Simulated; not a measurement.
Cu$_{3}$Pd

The calculation's input:

```
crystal:
  lattice:
    - [3.69, 0.0, 0.0]
    - [0.0, 3.69, 0.0]
    - [0.0, 0.0, 3.69]
  atoms:
    - { symbol: Pd, position: [0.0, 0.0, 0.0] }
    - { symbol: Cu, position: [0.5, 0.5, 0.0] }
    - { symbol: Cu, position: [0.5, 0.0, 0.5] }
    - { symbol: Cu, position: [0.0, 0.5, 0.5] }
hamiltonian:
  xc: pbesol
  pseudopotentials: { kind: paw_fr }
magnetization:
  noncollinear: true
  spin_orbit: true
kpoints:
  mp_grid: { grid: [7, 7, 7] }
  band_path:
    path:
      - [[0.0, 0.0, 0.0], [0.0, 0.5, 0.0], [0.5, 0.5, 0.0], [0.0, 0.0, 0.0], [0.5, 0.5, 0.5], [0.0, 0.5, 0.0]]
      - [[0.5, 0.5, 0.0], [0.5, 0.5, 0.5]]
    npoints: 14
scf:
  occupations: { method: fermi_dirac, width: 0.05 }
  n_extra_bands: 10
output:
  forces: true
  stress: true
  eigenvalues: true
  fatbands: false
  write_density: true
  write_potential: true
  elf: true
  volumetric_format: npy
```

Launched as:

```sh
dft run input.yaml --threads 2 --pin off --max-ram 5632MiB --backend cpu --events-out ev --progress --plain --runs-dir out
```

Below, planes, directions and counts refer to the conventional cell (a = 3.69 Å, b = 3.69 Å, c = 3.69 Å, α = 90.00°, β = 90.00°, γ = 90.00°).

Space group Pm-3m; computed pressure about −5 GPa in this cell.

Computed with Kohn-Sham DFT of a periodic cell, PBEsol, spin-orbit coupling, built-in PAW.

Q: Predict the valence pseudo-density and electron localisation function between the atoms.

A: Cu–Pd (2.61 Å): ρ at the midpoint is about 0.32 e/Å³; the ELF is about 0.20 at the midpoint; no shared electron pair shows on this line.

Q: Does the calculation make it a metal, or give it a gap?

A: It is gapless in this calculation (a metal or semimetal).

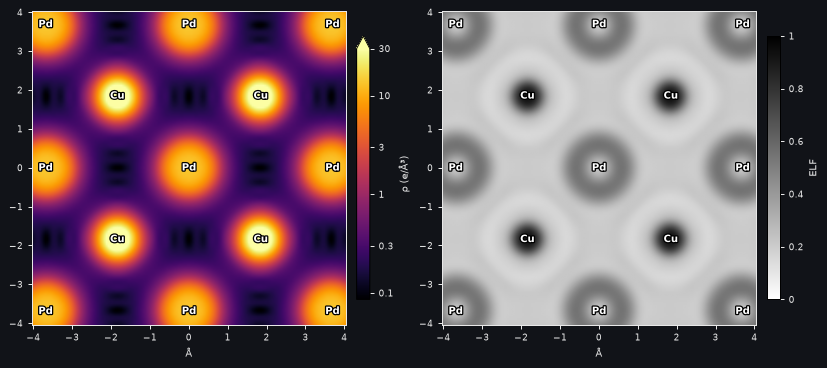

Computed valence pseudo-density and electron localisation function on the (100) plane of the conventional cell, in this order. 

The density is the valence pseudo-density of a PAW calculation; it isn't the true density close to the nuclei.

Time and hardware: the PBEsol band structure with spin-orbit coupling behind this (4 atoms in its input) took 39 s on 2 threads of Intel Xeon Platinum 8259CL (Skylake/Cascade Lake), with a peak memory of 0.81 GiB. The host was shared, so the time is rough. The program was a development build.
